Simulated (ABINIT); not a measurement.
# Cu₃Au: crystal structure

Auricupride (Cu₃Au), cubic, space group Pm3̄m (No. 221), with a = 3.785 Å. This is the relaxed structure, by PBE in ABINIT.

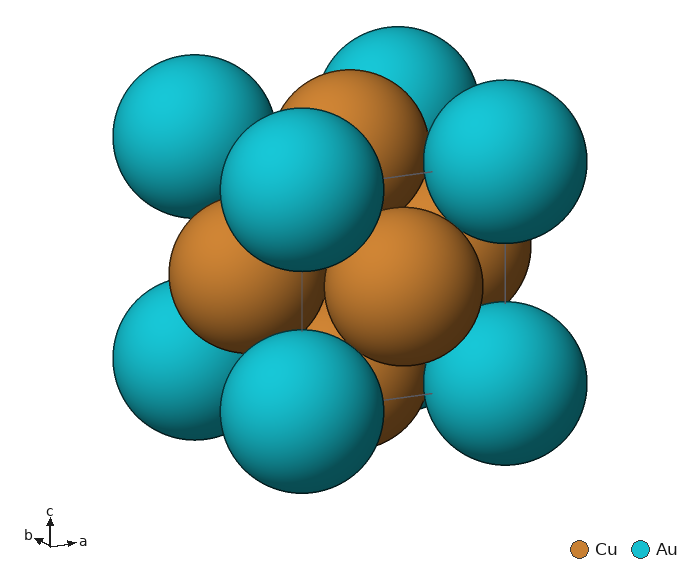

Balls are drawn so that nearest neighbours touch.

Around each Cu lie eight Cu and four Au, at the corners of a regular cuboctahedron, 2.68 Å away. Each Au has twelve Cu neighbours, 2.68 Å away, at the corners of a regular cuboctahedron.

With 1 formula unit in a cell of 54.2 Å³ the density is 11.87 g/cm³.

Cost of the run (ABINIT, relax cell and atoms, PBE, Cu3Au, 4 atoms, k-mesh 8×8×8, cutoff 544.2 eV): 3.2 min of wall time on 4 MPI ranks of Arm Neoverse V2, shared host.
